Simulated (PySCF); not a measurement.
**Property calculation, with input and output: C2H5B3**

C2H5B3 (closo-1,5-C2B3), computed with BLYP/ma-def2-SVP, RKS (PySCF 2.14.0).

The geometry comes from this level: GFN2-xTB.

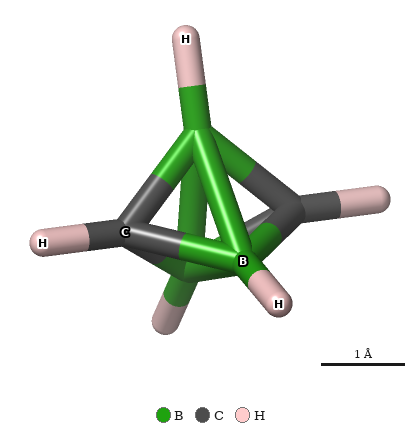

Fig. 1: The input geometry (stick view, seen at a tilt). Bond lengths as drawn: B–B 1.87 Å, B–C 1.56 Å, B–H 1.16 Å and C–H 1.07 Å.

Results in brief:

| quantity | value |
| --- | --- |
| outcome | converged |
| total energy | −153.546295 hartree |
| basis functions | 100 |
| HOMO | −7.29 eV |
| LUMO | −1.31 eV |
| dipole moment | 0.00 D |
| hardware | 1 thread of Arm Neoverse V2, 24 GiB of memory available, shared host |
| wall time | 15 s |
| peak memory | 0.5 GiB |

Input file (run.py):
```python
import numpy
from pyscf import gto, scf, dft, lo

system = gto.M(
    atom='''
B      0.238351     1.288113     1.562482
B      1.271748    -1.577846    -0.223366
C      1.279817     1.199277    -1.184083
C     -1.279874    -1.199428     1.184140
B     -1.510345     0.289865    -1.338833
H      0.494693     2.674416     3.244339
H      2.640722    -3.276161    -0.463984
H      2.507856     2.349742    -2.320451
H     -2.507667    -2.350233     2.320206
H     -3.135282     0.602256    -2.780449
''',
    unit='bohr',
    verbose=4,
    basis='ma-def2-svp',
    max_memory=1860,
    charge=0,
)

calc0 = dft.RKS(system)
calc0.xc = 'blyp'
calc0.grids.level = 4
calc0.conv_tol = 1e-10
calc0.kernel()
if not calc0.converged:
    calc0 = calc0.newton().run(calc0.mo_coeff, calc0.mo_occ)

etot = calc0.e_tot
print('E(%s) = %.9f' % ('BLYP', etot))
calc0.analyze()
quad = calc0.quad_moment()
occ = calc0.mo_coeff[:, calc0.mo_occ > 0]
iaos = lo.vec_lowdin(lo.iao.iao(system, occ), calc0.get_ovlp())
c = iaos.T @ calc0.get_ovlp() @ occ
pop_iao, q_iao = scf.hf.mulliken_pop(lo.iao.reference_mol(system), (c * calc0.mo_occ[calc0.mo_occ > 0]) @ c.T, numpy.eye(c.shape[0]), verbose=0)
print('IAO charges', numpy.round(q_iao, 4))
```

Run as:
```bash
OMP_NUM_THREADS=1 python run.py
```

Output:
```
PySCF version 2.14.0

[INPUT] num. atoms = 10
[INPUT] num. electrons = 32
[INPUT] charge = 0
[INPUT] spin (= nelec alpha-beta = 2S) = 0
[INPUT] symmetry False subgroup None
[INPUT] Mole.unit = bohr
[INPUT] Symbol           X                Y                Z      unit          X                Y                Z       unit  Magmom
[INPUT]  1 B      0.126129917400   0.681640044690   0.826829866873 AA    0.238351000000   1.288113000000   1.562482000000 Bohr   0.0
[INPUT]  2 B      0.672980059633  -0.834960145541  -0.118200196894 AA    1.271748000000  -1.577846000000  -0.223366000000 Bohr   0.0
[INPUT]  3 C      0.677249990548   0.634630057981  -0.626589739438 AA    1.279817000000   1.199277000000  -1.184083000000 Bohr   0.0
[INPUT]  4 C     -0.677280153649  -0.634709963739   0.626619902539 AA   -1.279874000000  -1.199428000000   1.184140000000 Bohr   0.0
[INPUT]  5 B     -0.799240154627   0.153389952243  -0.708479912828 AA   -1.510345000000   0.289865000000  -1.338833000000 Bohr   0.0
[INPUT]  6 H      0.261780262002   1.415239999720   1.716830263299 AA    0.494693000000   2.674416000000   3.244339000000 Bohr   0.0
[INPUT]  7 H      1.397409902775  -1.733669740505  -0.245529759032 AA    2.640722000000  -3.276161000000  -0.463984000000 Bohr   0.0
[INPUT]  8 H      1.327100243469   1.243429917942  -1.227929788257 AA    2.507856000000   2.349742000000  -2.320451000000 Bohr   0.0
[INPUT]  9 H     -1.327000228976  -1.243689743952   1.227800139840 AA   -2.507667000000  -2.350233000000   2.320206000000 Bohr   0.0
[INPUT] 10 H     -1.659119784208   0.318700150340  -1.471350246925 AA   -3.135282000000   0.602256000000  -2.780449000000 Bohr   0.0

nuclear repulsion = 126.70957775792
number of shells = 50
number of NR pGTOs = 160
number of NR cGTOs = 100
basis = ma-def2-svp
ecp = {}

******** <class 'pyscf.dft.rks.RKS'> ********
method = RKS
initial guess = minao
damping factor = 0
level_shift factor = 0
DIIS = <class 'pyscf.scf.diis.CDIIS'>
diis_start_cycle = 1
diis_space = 8
diis_damp = 0
SCF conv_tol = 1e-10
SCF conv_tol_grad = None
SCF max_cycles = 50
direct_scf = True
direct_scf_tol = 1e-13
XC library pyscf.dft.libxc version 7.0.0
    S. Lehtola, C. Steigemann, M. J.T. Oliveira, and M. A.L. Marques.,  SoftwareX 7, 1–5 (2018)
XC functionals = blyp
    A. D. Becke.,  Phys. Rev. A 38, 3098 (1988)
    C. Lee, W. Yang, and R. G. Parr.,  Phys. Rev. B 37, 785 (1988)
    B. Miehlich, A. Savin, H. Stoll, and H. Preuss.,  Chem. Phys. Lett. 157, 200 (1989)
radial grids:
    Treutler-Ahlrichs [JCP 102, 346 (1995); DOI:10.1063/1.469408] (M4) radial grids

becke partition: Becke, JCP 88, 2547 (1988); DOI:10.1063/1.454033
pruning grids: <function nwchem_prune>
grids dens level: 4
symmetrized grids: False
atomic radii adjust function: <function treutler_atomic_radii_adjust>
small_rho_cutoff = 0
Set gradient conv threshold to 1e-05
Initial guess from minao.
tot grids = 220072
init E= -154.169949249622
  HOMO = -0.368618851312833  LUMO = -0.120651305798651  gap/eV = 6.74754
cycle= 1 E= -153.462287465328  delta_E= 0.708  |g|= 0.528  |ddm|= 5.15
  HOMO = -0.162143841753431  LUMO = 0.00670902468810816  gap/eV = 4.59472
cycle= 2 E= -153.324391222306  delta_E= 0.138  |g|= 0.872  |ddm|= 2.04
  HOMO = -0.269782264217061  LUMO = -0.0474310293552286  gap/eV = 6.05049
cycle= 3 E= -153.545698268903  delta_E= -0.221  |g|= 0.0403  |ddm|= 1.36
  HOMO = -0.269139654014756  LUMO = -0.0495749801349198  gap/eV = 5.97466
cycle= 4 E= -153.546178466677  delta_E= -0.00048  |g|= 0.0195  |ddm|= 0.105
  HOMO = -0.267881979367985  LUMO = -0.0478769373150854  gap/eV = 5.98664
cycle= 5 E= -153.546286418101  delta_E= -0.000108  |g|= 0.00517  |ddm|= 0.0411
  HOMO = -0.268050228799213  LUMO = -0.0480554156397197  gap/eV = 5.98636
cycle= 6 E= -153.546294510334  delta_E= -8.09e-06  |g|= 0.000191  |ddm|= 0.0135
  HOMO = -0.268058398416531  LUMO = -0.0480678765121176  gap/eV = 5.98625
cycle= 7 E= -153.546294522739  delta_E= -1.24e-08  |g|= 6.89e-05  |ddm|= 0.000791
  HOMO = -0.26806261248691  LUMO = -0.0480706891046169  gap/eV = 5.98629
cycle= 8 E= -153.546294523009  delta_E= -2.69e-10  |g|= 6.3e-05  |ddm|= 0.000157
  HOMO = -0.26806484383251  LUMO = -0.0480721089484442  gap/eV = 5.98631
cycle= 9 E= -153.546294524123  delta_E= -1.11e-09  |g|= 1.94e-06  |ddm|= 7.88e-05
  HOMO = -0.268064578222985  LUMO = -0.0480718811967178  gap/eV = 5.98631
cycle= 10 E= -153.546294524123  delta_E= -1.71e-13  |g|= 1.61e-06  |ddm|= 6.26e-06
  HOMO = -0.268064666180973  LUMO = -0.0480719746270678  gap/eV = 5.98631
```

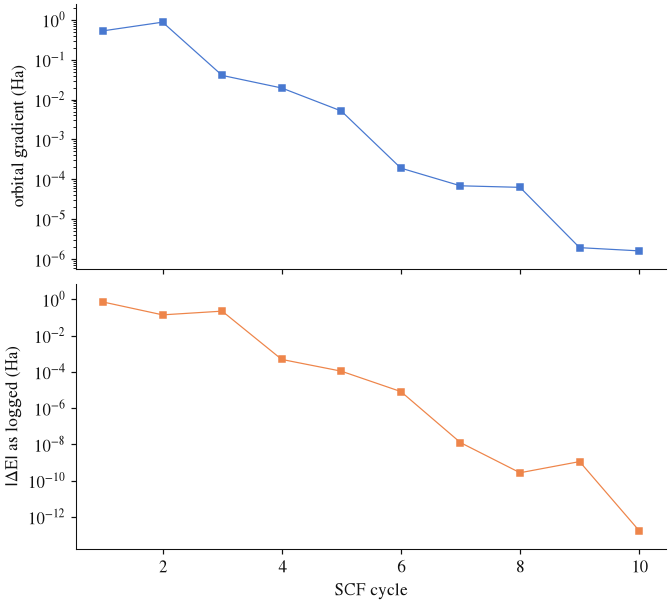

Fig. 2: Convergence of the self-consistent field: orbital gradient and size of the energy change against the SCF cycle. The residual falls almost steadily, with no more than small rises.

```
Extra cycle  E= -153.546294524122  delta_E= 7.96e-13  |g|= 2.6e-06  |ddm|= 7.27e-06
converged SCF energy = -153.546294524122
E(BLYP) = -153.546294524
**** SCF Summaries ****
Total Energy =                        -153.546294524122061
Nuclear Repulsion Energy =             126.709577757919817
One-electron Energy =                 -454.617993004886955
Two-electron Energy =                  174.362120722845106
Two-electron Coulomb Energy =          199.200687692728593
DFT Exchange-Correlation Energy =      -24.838566969883498
HOMO-LUMO gap [eV] =                     5.986306051452097
**** MO energy ****
MO #1   energy= -9.9167201345055   occ= 2
MO #2   energy= -9.91671440666494  occ= 2
MO #3   energy= -6.55630213347455  occ= 2
MO #4   energy= -6.55619306970516  occ= 2
MO #5   energy= -6.55617557145559  occ= 2
MO #6   energy= -0.764433353074295 occ= 2
MO #7   energy= -0.576448287392012 occ= 2
MO #8   energy= -0.462470721104316 occ= 2
MO #9   energy= -0.427913385640177 occ= 2
MO #10  energy= -0.427903127254617 occ= 2
MO #11  energy= -0.370166304130206 occ= 2
MO #12  energy= -0.34077309153649  occ= 2
MO #13  energy= -0.299899108270987 occ= 2
MO #14  energy= -0.299880319928624 occ= 2
MO #15  energy= -0.268082443153083 occ= 2
MO #16  energy= -0.268064666180973 occ= 2
MO #17  energy= -0.0480719746270678 occ= 0
MO #18  energy= -0.048040674196372 occ= 0
MO #19  energy= -0.00117394443378283 occ= 0
MO #20  energy= 0.00572595822776201 occ= 0
MO #21  energy= 0.0167481490690022 occ= 0
MO #22  energy= 0.0167531139663658 occ= 0
MO #23  energy= 0.0431572830955673 occ= 0
MO #24  energy= 0.0496444583064889 occ= 0
MO #25  energy= 0.0496520760176193 occ= 0
MO #26  energy= 0.0524230789457905 occ= 0
MO #27  energy= 0.0558633485243332 occ= 0
MO #28  energy= 0.0558662550468833 occ= 0
MO #29  energy= 0.068117232735343  occ= 0
MO #30  energy= 0.0975263881567034 occ= 0
MO #31  energy= 0.104420499003573  occ= 0
MO #32  energy= 0.104427399882698  occ= 0
MO #33  energy= 0.118347650283465  occ= 0
MO #34  energy= 0.118352158835128  occ= 0
MO #35  energy= 0.119457687564228  occ= 0
MO #36  energy= 0.12941135239674   occ= 0
MO #37  energy= 0.130998376994671  occ= 0
MO #38  energy= 0.131018945933883  occ= 0
MO #39  energy= 0.144708634084274  occ= 0
MO #40  energy= 0.159466431820884  occ= 0
MO #41  energy= 0.187996092903711  occ= 0
MO #42  energy= 0.190656592447156  occ= 0
MO #43  energy= 0.190677659898878  occ= 0
MO #44  energy= 0.235005764456373  occ= 0
MO #45  energy= 0.235023237485927  occ= 0
MO #46  energy= 0.252149173110536  occ= 0
MO #47  energy= 0.286011046432416  occ= 0
MO #48  energy= 0.290481209920217  occ= 0
MO #49  energy= 0.290496295599836  occ= 0
MO #50  energy= 0.381822993966418  occ= 0
MO #51  energy= 0.393914601305102  occ= 0
MO #52  energy= 0.393933083571219  occ= 0
MO #53  energy= 0.406517999016243  occ= 0
MO #54  energy= 0.406541793203307  occ= 0
MO #55  energy= 0.427608355541565  occ= 0
MO #56  energy= 0.427622108467165  occ= 0
MO #57  energy= 0.435264087013115  occ= 0
MO #58  energy= 0.489545185512671  occ= 0
MO #59  energy= 0.558780599287239  occ= 0
MO #60  energy= 0.567484607465107  occ= 0
MO #61  energy= 0.570450549258926  occ= 0
MO #62  energy= 0.570465124720417  occ= 0
MO #63  energy= 0.637811307759433  occ= 0
MO #64  energy= 0.680756830903838  occ= 0
MO #65  energy= 0.680765012545585  occ= 0
MO #66  energy= 0.69283957999681   occ= 0
MO #67  energy= 0.697151707004134  occ= 0
MO #68  energy= 0.697156320908032  occ= 0
MO #69  energy= 0.730719355976164  occ= 0
MO #70  energy= 0.782258655414285  occ= 0
MO #71  energy= 0.821309530069781  occ= 0
MO #72  energy= 0.821328578790223  occ= 0
MO #73  energy= 0.835116006165034  occ= 0
MO #74  energy= 0.930713082711427  occ= 0
MO #75  energy= 0.930780202638069  occ= 0
MO #76  energy= 1.05703939191239   occ= 0
MO #77  energy= 1.05709192746302   occ= 0
MO #78  energy= 1.1855230866181    occ= 0
MO #79  energy= 1.20649086192616   occ= 0
MO #80  energy= 1.30386649828438   occ= 0
MO #81  energy= 1.39162014932484   occ= 0
MO #82  energy= 1.39165888484581   occ= 0
MO #83  energy= 1.40637537693775   occ= 0
MO #84  energy= 1.44599942334579   occ= 0
MO #85  energy= 1.44607416635342   occ= 0
MO #86  energy= 1.64152683875235   occ= 0
MO #87  energy= 1.64689239532498   occ= 0
MO #88  energy= 1.75297757605644   occ= 0
MO #89  energy= 1.75304259298159   occ= 0
MO #90  energy= 1.78883996488268   occ= 0
MO #91  energy= 1.99348480091777   occ= 0
MO #92  energy= 1.9935407575535    occ= 0
MO #93  energy= 2.03270441822787   occ= 0
MO #94  energy= 2.03274318693102   occ= 0
MO #95  energy= 2.15806213089193   occ= 0
MO #96  energy= 2.32874717656255   occ= 0
MO #97  energy= 2.32881849237803   occ= 0
MO #98  energy= 2.34893514393597   occ= 0
MO #99  energy= 2.34897571665846   occ= 0
MO #100 energy= 2.59901421541571   occ= 0
 ** Mulliken pop on meta-lowdin orthogonal AOs  **
 ** Mulliken pop  **
pop of  0 B 1s            1.99956
pop of  0 B 2s            0.75937
pop of  0 B 3s            0.00361
pop of  0 B 4s            0.00061
pop of  0 B 2px           0.58471
pop of  0 B 2py           0.74978
pop of  0 B 2pz           0.83553
pop of  0 B 3px           0.00754
pop of  0 B 3py           0.00640
pop of  0 B 3pz           0.00588
pop of  0 B 4px           0.00036
pop of  0 B 4py           0.00055
pop of  0 B 4pz           0.00065
pop of  0 B 3dxy          0.00115
pop of  0 B 3dyz          0.00184
pop of  0 B 3dz^2         0.00211
pop of  0 B 3dxz          0.00140
pop of  0 B 3dx2-y2       0.00161
pop of  1 B 1s            1.99956
pop of  1 B 2s            0.75935
pop of  1 B 3s            0.00361
pop of  1 B 4s            0.00061
pop of  1 B 2px           0.76203
pop of  1 B 2py           0.84414
pop of  1 B 2pz           0.56388
pop of  1 B 3px           0.00651
pop of  1 B 3py           0.00586
pop of  1 B 3pz           0.00745
pop of  1 B 4px           0.00056
pop of  1 B 4py           0.00066
pop of  1 B 4pz           0.00033
pop of  1 B 3dxy          0.00179
pop of  1 B 3dyz          0.00145
pop of  1 B 3dz^2         0.00151
pop of  1 B 3dxz          0.00115
pop of  1 B 3dx2-y2       0.00219
pop of  2 C 1s            1.99983
pop of  2 C 2s            0.96057
pop of  2 C 3s            0.00251
pop of  2 C 4s            0.00048
pop of  2 C 2px           1.07896
pop of  2 C 2py           1.07672
pop of  2 C 2pz           1.07629
pop of  2 C 3px           0.00263
pop of  2 C 3py           0.00252
pop of  2 C 3pz           0.00251
pop of  2 C 4px           0.00081
pop of  2 C 4py           0.00077
pop of  2 C 4pz           0.00077
pop of  2 C 3dxy          0.00114
pop of  2 C 3dyz          0.00106
pop of  2 C 3dz^2         0.00091
pop of  2 C 3dxz          0.00112
pop of  2 C 3dx2-y2       0.00095
pop of  3 C 1s            1.99983
pop of  3 C 2s            0.96055
pop of  3 C 3s            0.00251
pop of  3 C 4s            0.00048
pop of  3 C 2px           1.07897
pop of  3 C 2py           1.07672
pop of  3 C 2pz           1.07631
pop of  3 C 3px           0.00263
pop of  3 C 3py           0.00252
pop of  3 C 3pz           0.00251
pop of  3 C 4px           0.00081
pop of  3 C 4py           0.00077
pop of  3 C 4pz           0.00077
pop of  3 C 3dxy          0.00107
pop of  3 C 3dyz          0.00099
pop of  3 C 3dz^2         0.00099
pop of  3 C 3dxz          0.00107
pop of  3 C 3dx2-y2       0.00105
pop of  4 B 1s            1.99956
pop of  4 B 2s            0.75939
pop of  4 B 3s            0.00361
pop of  4 B 4s            0.00061
pop of  4 B 2px           0.83731
pop of  4 B 2py           0.57082
pop of  4 B 2pz           0.76186
pop of  4 B 3px           0.00608
pop of  4 B 3py           0.00744
pop of  4 B 3pz           0.00630
pop of  4 B 4px           0.00065
pop of  4 B 4py           0.00034
pop of  4 B 4pz           0.00056
pop of  4 B 3dxy          0.00136
pop of  4 B 3dyz          0.00124
pop of  4 B 3dz^2         0.00197
pop of  4 B 3dxz          0.00179
pop of  4 B 3dx2-y2       0.00174
pop of  5 H 1s            0.97035
pop of  5 H 2s            0.00730
pop of  6 H 1s            0.97036
pop of  6 H 2s            0.00730
pop of  7 H 1s            0.87019
pop of  7 H 2s            0.00879
pop of  8 H 1s            0.87017
pop of  8 H 2s            0.00879
pop of  9 H 1s            0.97035
pop of  9 H 2s            0.00730
 ** Mulliken atomic charges  **
charge of    0B =      0.03734
charge of    1B =      0.03733
charge of    2C =     -0.21055
charge of    3C =     -0.21057
charge of    4B =      0.03736
charge of    5H =      0.02234
charge of    6H =      0.02234
charge of    7H =      0.12103
charge of    8H =      0.12104
charge of    9H =      0.02235
Dipole moment(X, Y, Z, Debye): -0.00006, -0.00000, -0.00007
Traceless quadrupole moment (Debye*A):

IAO charges [ 0.0881  0.0881 -0.3351 -0.3351  0.0882  0.0286  0.0286  0.1599  0.16
  0.0286]
```

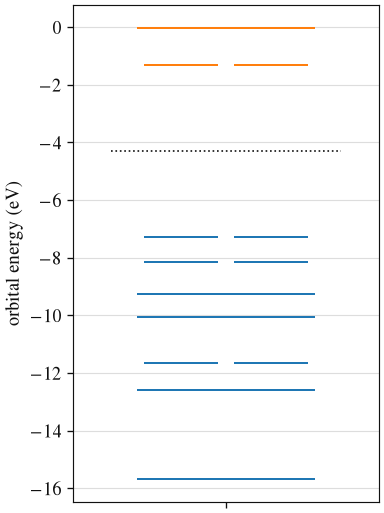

Fig. 3: Orbital energies near the frontier; the dotted line parts filled from empty levels, and levels within 0.02 eV of each other stand side by side. Highest filled −7.29 eV, lowest empty −1.31 eV, 5.98 eV apart.
